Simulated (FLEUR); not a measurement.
System: MoPt, space group P-6m2 (No. 187).

Structure:
```yaml
crystal:
  lattice:
    - [2.82147, 0.00000, 0.00000]
    - [-1.41074, 2.44347, 0.00000]
    - [0.00000, 0.00000, 4.52709]
  atoms:
    - { symbol: Pt, position: [0.33333, 0.66667, 0.50000] }
    - { symbol: Mo, position: [0.66667, 0.33333, 0.00000] }
```

How it was computed, with FLEUR MaX-R8.1 (later development tree): all-electron LAPW DFT, no spin polarisation; energies at scaled volumes of the given cell, shape and fractions fixed, counted from the fit's minimum, third-order Birch-Murnaghan fit. Level: LDA.

k mesh 11×11×6; occupations Fermi–Dirac; smearing width 0.05 eV; potentials all electron; program settings basis FLAPW, kmax 4.36 1/bohr.

Predict the energy against volume. The volume takes the values 14.67, 14.98, 15.61, 16.23, 16.54 Å³/atom.

A third-order Birch–Murnaghan fit gives V0 = 14.72 Å³/atom, B0 = 313 GPa and B′ = 4.9. The energy rises from 0 meV/atom at volume 14.67 Å³/atom to 174 meV/atom at 16.54 Å³/atom.

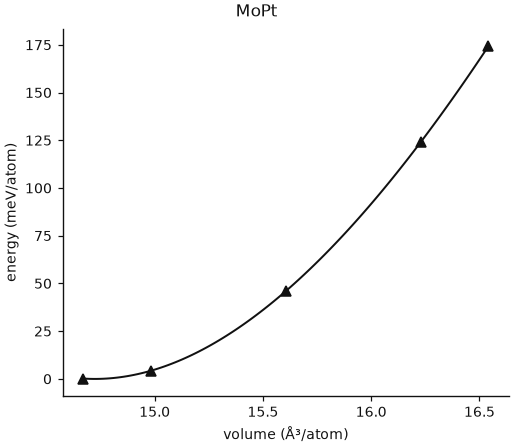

Caveats: the fit and the printed pressures don't fully agree, or the minimum lies near the end of the range; spin-orbit coupling left out, heavy elements; shape and atomic fractions are frozen while scaling, which makes layered, chain and framework solids too stiff.
